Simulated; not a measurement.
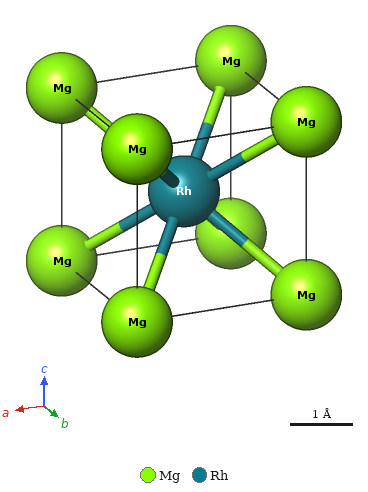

*The starting structure (ball-and-stick view of the cell of the calculation, seen at an oblique angle). An atom can appear more than once, as a periodic image.*

Near neighbours in the periodic cell (some may lie outside the picture): Mg has 8 Rh at 2.62 Å; Rh has 8 Mg at 2.62 Å.

**MgRh: geometry relaxation (part 1 of 2)**

System: MgRh (Pm-3m, 2 atoms in the cell).
Method: DFT PBEsol, scalar-relativistic, plane waves, PAW, no spin polarisation.

The structure derives from an entry of the Crystallography Open Database. It belongs to a series of runs on one base structure; here: relaxed at 25 GPa.

## The input
```yaml
crystal:
  lattice:
    - [3.0282812796, 0.0, 0.0]
    - [0.0, 3.0282812796, 0.0]
    - [0.0, 0.0, 3.0282812796]
  atoms:
    - { symbol: Mg, position: [0.0, 0.0, 0.0] }
    - { symbol: Rh, position: [0.5, 0.5, 0.5] }
basis:
  ecutwfc: 420
kpoints:
  mp_grid: { grid: [14, 14, 14] }
hamiltonian:
  xc: pbesol
scf:
  occupations: { method: fermi_dirac, width: 0.15 }
output:
  forces: true
  stress: true
  eigenvalues: true
relax:
  adjacent_minimum: "off"
  f_tol: 0.001
  max_steps: 60
  cell: { stress_tol: 0.02, p_target: 25.0 }
```

Launch command:
```bash
dft run input.yaml --threads 1 --pin off --max-ram 3072MiB --backend cpu --events-out ev --progress --plain --runs-dir out
```

## The program's output
```
Engine: dft, aarch64-unknown-linux-gnu
Pseudopotentials: kind: paw
Pseudopotential: Mg, paw, valence charge 10, recommended cutoff 420 eV (normal), Mg.paw
Pseudopotential: Rh, paw, valence charge 17, recommended cutoff 420 eV (normal), Rh.paw
Functional definition: PBEsol
  exchange = pbesol_x
  correlation = pbesol_c
Crystal: 2 atoms, lattice volume = 27.771 Å³
Basis set: ecut = 420 eV, 515 PW (Γ), exchange–correlation on 48×48×48 points (8 copies of the dense FFT grid, shifted against one another)
Bands: 18, of which v1, the nominal top of the filled ones, is band 14 counted from 1 (13 counted from 0)
Symmetry: 48 space group operations
Space group: Pm-3m (ITA 221), of the structure as read, at distance tolerance 3.0e-5 Å
k-points: 120 of 2744
Non-local potential: Mg, projectors of the file, l = 0: 3, l = 1: 2, l = 2: 1
Non-local potential: Rh, projectors of the file, l = 0: 3, l = 1: 2, l = 2: 2, l = 3: 1
PAW form: soft (Blöchl's): semilocal exchange-correlation on the pseudo side does not see the compensation charge
PAW frozen core: Mg, regenerated for the run's functional, and the local potential with it (the file was generated under x = pbe(κ = 0.804, μ = 0.2195149727645171), c = pbe(β = 0.06672455060314922))
PAW frozen core: Rh, regenerated for the run's functional, and the local potential with it (the file was generated under x = pbe(κ = 0.804, μ = 0.2195149727645171), c = pbe(β = 0.06672455060314922))
PAW one-centre angular grid: Mg, 110 points (default); XC on 64 Gauss nodes
PAW one-centre angular grid: Rh, 590 points (default); XC on 64 Gauss nodes
Initial density: superposition of atomic densities (neutral atoms: chi_scale 0, normalization atom), corrected by the library's trained network
Initial wavefunctions: pseudopotential atomic-orbital guess
Functional: x = pbesol(κ = 0.804, μ = 0.12345679012345678), c = pbesol(β = 0.046)
SCF iter   1: F=—  HF=-8251.571801 eV  |F-HF|=—  |Δ(HF+E_count)|=         —  Δρ=7.31e-3  dr2=1.05e-2  ethr=1.77e-3  ⟨swp⟩=4.9  Hψ=9137  notcnv=0
preconditioner: auto → none  [metal: Δε(μ)=0.016 eV  Ē_g=9.516 eV  σ=0.150 eV  W_gap=0.03  n_scr=6 (ndim 8)  ℏωp=23.4 eV  f_vac=0.000  D(μ)=1.22/eV (n_scr^D=6)  sad-step TF]
SCF iter   2: F=—  HF=-8251.570679 eV  |F-HF|=—  |Δ(HF+E_count)|=   1.12e-3  Δρ=3.82e-3  dr2=3.10e-3  ethr=3.88e-5  ⟨swp⟩=2.3  Hψ=3745  notcnv=0
SCF iter   3: F=—  HF=-8251.569950 eV  |F-HF|=—  |Δ(HF+E_count)|=   7.29e-4  Δρ=3.33e-4  dr2=1.69e-5  ethr=1.15e-5  ⟨swp⟩=2.1  Hψ=2791  notcnv=0
SCF iter   4: F=—  HF=-8251.569953 eV  |F-HF|=—  |Δ(HF+E_count)|=   2.41e-6  Δρ=6.86e-5  dr2=1.08e-6  ethr=6.27e-8  ⟨swp⟩=2.6  Hψ=3863  notcnv=0
iter 5 did not close the SCF: its close was put off for the readings that it lacked (scf_convergence_deferred on its scf_iter line)
SCF iter   5: F=-8251.569953 eV  HF=-8251.569953 eV  |F-HF|=1.11e-8  |Δ(HF+E_count)|=   1.10e-7  Δρ=2.22e-5  dr2=6.69e-8  ethr=3.99e-9  ⟨swp⟩=2.1  Hψ=3664  notcnv=0
SCF iter   6: F=-8251.569953 eV  HF=-8251.569953 eV  |F-HF|=2.28e-9  |Δ(HF+E_count)|=   1.44e-8  Δρ=4.94e-6  dr2=4.19e-9  ethr=2.48e-10  ⟨swp⟩=2.6  Hψ=6722  notcnv=0
SCF 1 converged in 6 iterations: F = -8251.569953 eV  dr2 = 4.19e-9
  greatest PAW one-centre occupation: 1.000 electrons in one spin orbital (limit 2), on the Mg atom at site 0 (counted from 0), in its partial waves of l = 0
relax step   1: F+E_penalty+E_count = -8251.56995273 eV  Δ(F+E_penalty+E_count) = +0.000e0 eV  max|allowed force component| = 1.364e-29 eV/Å  Δτ_max = 0.0000 Å  P = +8.006 GPa  Ω = 27.771 Å³  (6 SCF iters, dr2 threshold 1.00e-7 eV, accepted)
Crystal: 2 atoms, lattice volume = 24.625 Å³
Basis set: ecut = 420 eV, 461 PW (Γ), exchange–correlation on 48×48×48 points (8 copies of the dense FFT grid, shifted against one another)
Initial density: handed on by an earlier stage of this run
Initial wavefunctions: those handed on with the density
iter 1 solved again at ethr=3.84e-4 eV; its pass at ethr=3.10e-3 eV (dr2=1.04e-1 eV) is discarded
SCF iter   1: F=—  HF=-8251.214863 eV  |F-HF|=—  |Δ(HF+E_count)|=         —  Δρ=1.84e-2  dr2=1.04e-1  ethr=3.84e-4  ⟨swp⟩=1.0  Hψ=12184  notcnv=0
preconditioner: auto → none  [metal: Δε(μ)=0.052 eV  Ē_g=10.450 eV  σ=0.150 eV  W_gap=0.09  n_scr=6 (ndim 8)  ℏωp=24.8 eV  f_vac=0.000  D(μ)=1.10/eV (n_scr^D=6)]
SCF iter   2: F=—  HF=-8251.194774 eV  |F-HF|=—  |Δ(HF+E_count)|=   2.01e-2  Δρ=5.18e-3  dr2=7.11e-3  ethr=3.84e-4  ⟨swp⟩=2.3  Hψ=2802  notcnv=0
SCF iter   3: F=—  HF=-8251.193189 eV  |F-HF|=—  |Δ(HF+E_count)|=   1.59e-3  Δρ=1.10e-3  dr2=2.57e-4  ethr=2.63e-5  ⟨swp⟩=1.4  Hψ=2328  notcnv=0
SCF iter   4: F=—  HF=-8251.193134 eV  |F-HF|=—  |Δ(HF+E_count)|=   5.43e-5  Δρ=1.12e-4  dr2=1.03e-6  ethr=9.51e-7  ⟨swp⟩=1.9  Hψ=2575  notcnv=0
SCF iter   5: F=—  HF=-8251.193138 eV  |F-HF|=—  |Δ(HF+E_count)|=   4.20e-6  Δρ=2.76e-5  dr2=3.95e-8  ethr=3.83e-9  ⟨swp⟩=2.0  Hψ=3687  notcnv=0
SCF iter   6: F=-8251.193138 eV  HF=-8251.193138 eV  |F-HF|=9.09e-11  |Δ(HF+E_count)|=   4.47e-9  Δρ=1.68e-6  dr2=2.93e-10  ethr=1.46e-10  ⟨swp⟩=2.4  Hψ=6574  notcnv=0
SCF 2 converged in 6 iterations: F = -8251.193138 eV  dr2 = 2.93e-10
  greatest PAW one-centre occupation: 1.000 electrons in one spin orbital (limit 2), on the Mg atom at site 0 (counted from 0), in its partial waves of l = 1
relax step   2: F+E_penalty+E_count = -8251.19313837 eV  Δ(F+E_penalty+E_count) = +3.768e-1 eV  max|allowed force component| = 5.045e-30 eV/Å  Δτ_max = 0.0000 Å  P = +32.988 GPa  Ω = 24.625 Å³  energy of the carried Pulay correction = +9.944e-4 eV  (6 SCF iters, dr2 threshold 2.00e-7 eV, accepted)
Crystal: 2 atoms, lattice volume = 25.550 Å³
Basis set: ecut = 420 eV, 485 PW (Γ), exchange–correlation on 48×48×48 points (8 copies of the dense FFT grid, shifted against one another)
iter 1 solved again at ethr=3.66e-5 eV; its pass at ethr=3.10e-3 eV (dr2=9.88e-3 eV) is discarded
SCF iter   1: F=—  HF=-8251.358647 eV  |F-HF|=—  |Δ(HF+E_count)|=         —  Δρ=5.56e-3  dr2=9.94e-3  ethr=3.66e-5  ⟨swp⟩=1.0  Hψ=11679  notcnv=0
preconditioner: auto → none  [metal: Δε(μ)=0.026 eV  Ē_g=10.215 eV  σ=0.150 eV  W_gap=0.04  n_scr=6 (ndim 8)  ℏωp=24.4 eV  f_vac=0.000  D(μ)=1.03/eV (n_scr^D=6)]
SCF iter   2: F=—  HF=-8251.356779 eV  |F-HF|=—  |Δ(HF+E_count)|=   1.87e-3  Δρ=1.56e-3  dr2=6.71e-4  ethr=3.66e-5  ⟨swp⟩=1.8  Hψ=2458  notcnv=0
SCF iter   3: F=—  HF=-8251.356636 eV  |F-HF|=—  |Δ(HF+E_count)|=   1.44e-4  Δρ=3.41e-4  dr2=2.62e-5  ethr=2.48e-6  ⟨swp⟩=1.3  Hψ=2247  notcnv=0
SCF iter   4: F=—  HF=-8251.356638 eV  |F-HF|=—  |Δ(HF+E_count)|=   2.57e-6  Δρ=3.81e-5  dr2=1.13e-7  ethr=9.70e-8  ⟨swp⟩=2.1  Hψ=2614  notcnv=0
iter 5 did not close the SCF: its close was put off for the readings that it lacked (scf_convergence_deferred on its scf_iter line)
SCF iter   5: F=-8251.356638 eV  HF=-8251.356638 eV  |F-HF|=1.07e-9  |Δ(HF+E_count)|=   3.83e-8  Δρ=8.61e-6  dr2=3.92e-9  ethr=4.18e-10  ⟨swp⟩=2.1  Hψ=3608  notcnv=0
SCF iter   6: F=-8251.356638 eV  HF=-8251.356638 eV  |F-HF|=1.09e-11  |Δ(HF+E_count)|=  6.00e-10  Δρ=5.39e-7  dr2=3.02e-11  ethr=1.45e-11  ⟨swp⟩=1.8  Hψ=6245  notcnv=0
SCF 3 converged in 6 iterations: F = -8251.356638 eV  dr2 = 3.02e-11
relax step   3: F+E_penalty+E_count = -8251.35663831 eV  Δ(F+E_penalty+E_count) = -1.635e-1 eV  max|allowed force component| = 8.447e-30 eV/Å  Δτ_max = 0.0000 Å  P = +24.007 GPa  Ω = 25.550 Å³  energy of the carried Pulay correction = +6.897e-4 eV  (6 SCF iters, dr2 threshold 2.00e-7 eV, accepted)
Crystal: 2 atoms, lattice volume = 25.440 Å³
iter 1 solved again at ethr=5.01e-7 eV; its pass at ethr=3.10e-3 eV (dr2=1.35e-4 eV) is discarded
SCF iter   1: F=—  HF=-8251.339862 eV  |F-HF|=—  |Δ(HF+E_count)|=         —  Δρ=6.60e-4  dr2=1.40e-4  ethr=5.01e-7  ⟨swp⟩=2.3  Hψ=11066  notcnv=0
preconditioner: auto → none  [metal: Δε(μ)=0.092 eV  Ē_g=10.215 eV  σ=0.150 eV  W_gap=0.15  n_scr=6 (ndim 8)  ℏωp=24.4 eV  f_vac=0.000  D(μ)=1.06/eV (n_scr^D=6)]
SCF iter   2: F=—  HF=-8251.339843 eV  |F-HF|=—  |Δ(HF+E_count)|=   1.85e-5  Δρ=1.84e-4  dr2=9.23e-6  ethr=5.01e-7  ⟨swp⟩=1.9  Hψ=2455  notcnv=0
SCF iter   3: F=—  HF=-8251.339841 eV  |F-HF|=—  |Δ(HF+E_count)|=   2.14e-6  Δρ=4.09e-5  dr2=4.24e-7  ethr=3.42e-8  ⟨swp⟩=1.3  Hψ=2223  notcnv=0
iter 4 did not close the SCF: its close was put off for the readings that it lacked (scf_convergence_deferred on its scf_iter line)
SCF iter   4: F=-8251.339841 eV  HF=-8251.339841 eV  |F-HF|=3.84e-10  |Δ(HF+E_count)|=   8.97e-8  Δρ=4.89e-6  dr2=2.16e-9  ethr=1.57e-9  ⟨swp⟩=1.8  Hψ=2404  notcnv=0
iter 5 did not close the SCF: its close was put off for the readings that it lacked (scf_convergence_deferred on its scf_iter line)
SCF iter   5: F=-8251.339841 eV  HF=-8251.339841 eV  |F-HF|=4.00e-11  |Δ(HF+E_count)|=  1.18e-10  Δρ=1.01e-6  dr2=6.75e-11  ethr=7.99e-12  ⟨swp⟩=2.0  Hψ=3756  notcnv=0
SCF iter   6: F=-8251.339841 eV  HF=-8251.339841 eV  |F-HF|=1.82e-12  |Δ(HF+E_count)|=  1.82e-11  Δρ=1.10e-7  dr2=1.76e-12  ethr=1.00e-12  ⟨swp⟩=1.0  Hψ=5124  notcnv=0
SCF 4 converged in 6 iterations: F = -8251.339841 eV  dr2 = 1.76e-12
relax step   4: F+E_penalty+E_count = -8251.33984078 eV  Δ(F+E_penalty+E_count) = +1.680e-2 eV  max|allowed force component| = 5.210e-30 eV/Å  Δτ_max = 0.0000 Å  P = +24.992 GPa  Ω = 25.440 Å³  energy of the carried Pulay correction = +7.254e-4 eV  (6 SCF iters, dr2 threshold 2.00e-7 eV, accepted)
Basis set: ecut = 420 eV, 485 PW (Γ), exchange–correlation on 40×40×40 points (8 copies of the dense FFT grid, shifted against one another)
Initial wavefunctions: pseudopotential atomic-orbital guess (no wavefunctions were taken with the density)
iter 1 solved again at ethr=4.01e-8 eV; its pass at ethr=3.10e-3 eV (dr2=1.08e-5 eV) is discarded
SCF iter   1: F=—  HF=-8251.339047 eV  |F-HF|=—  |Δ(HF+E_count)|=         —  Δρ=1.73e-4  dr2=1.07e-6  ethr=4.01e-8  ⟨swp⟩=3.1  Hψ=14870  notcnv=0
preconditioner: auto → none  [metal: Δε(μ)=0.089 eV  Ē_g=10.219 eV  σ=0.150 eV  W_gap=0.15  n_scr=6 (ndim 8)  ℏωp=24.4 eV  f_vac=0.000  D(μ)=1.05/eV (n_scr^D=6)]
SCF iter   2: F=—  HF=-8251.339044 eV  |F-HF|=—  |Δ(HF+E_count)|=   2.97e-6  Δρ=7.89e-5  dr2=1.72e-7  ethr=3.95e-9  ⟨swp⟩=2.5  Hψ=3744  notcnv=0
SCF iter   3: F=—  HF=-8251.339044 eV  |F-HF|=—  |Δ(HF+E_count)|=   1.93e-7  Δρ=1.24e-5  dr2=4.84e-9  ethr=6.38e-10  ⟨swp⟩=3.0  Hψ=3629  notcnv=0
SCF iter   4: F=—  HF=-8251.339044 eV  |F-HF|=—  |Δ(HF+E_count)|=   8.41e-9  Δρ=1.82e-6  dr2=2.17e-10  ethr=1.79e-11  ⟨swp⟩=2.9  Hψ=3819  notcnv=0
iter 5 did not close the SCF: its close was put off for the readings that it lacked (scf_convergence_deferred on its scf_iter line)
SCF iter   5: F=-8251.339044 eV  HF=-8251.339044 eV  |F-HF|=3.64e-12  |Δ(HF+E_count)|=  1.80e-10  Δρ=6.86e-8  dr2=1.02e-12  ethr=1.00e-12  ⟨swp⟩=1.7  Hψ=2359  notcnv=0
SCF iter   6: F=-8251.339044 eV  HF=-8251.339044 eV  |F-HF|=1.82e-12  |Δ(HF+E_count)|=  3.64e-12  Δρ=1.44e-8  dr2=1.29e-14  ethr=1.00e-12  ⟨swp⟩=3.6  Hψ=8166  notcnv=0
SCF 5 converged in 6 iterations: F = -8251.339044 eV  dr2 = 1.29e-14
relax step   5: F+E_penalty+E_count = -8251.33904413 eV  Δ(F+E_penalty+E_count) = +7.967e-4 eV  max|allowed force component| = 8.299e-30 eV/Å  Δτ_max = 0.0000 Å  P = +25.001 GPa  Ω = 25.440 Å³  stress off target by 1.38e-3 GPa  SCF on the basis re-selected at this cell (its energy is not comparable with the rows above)  (6 SCF iters)
```

The PBEsol cell relaxation behind this (2 atoms in its input) took 13 s on one thread of Arm Neoverse V2, with a peak memory of 0.35 GiB. The host was shared, and the program was a development build.
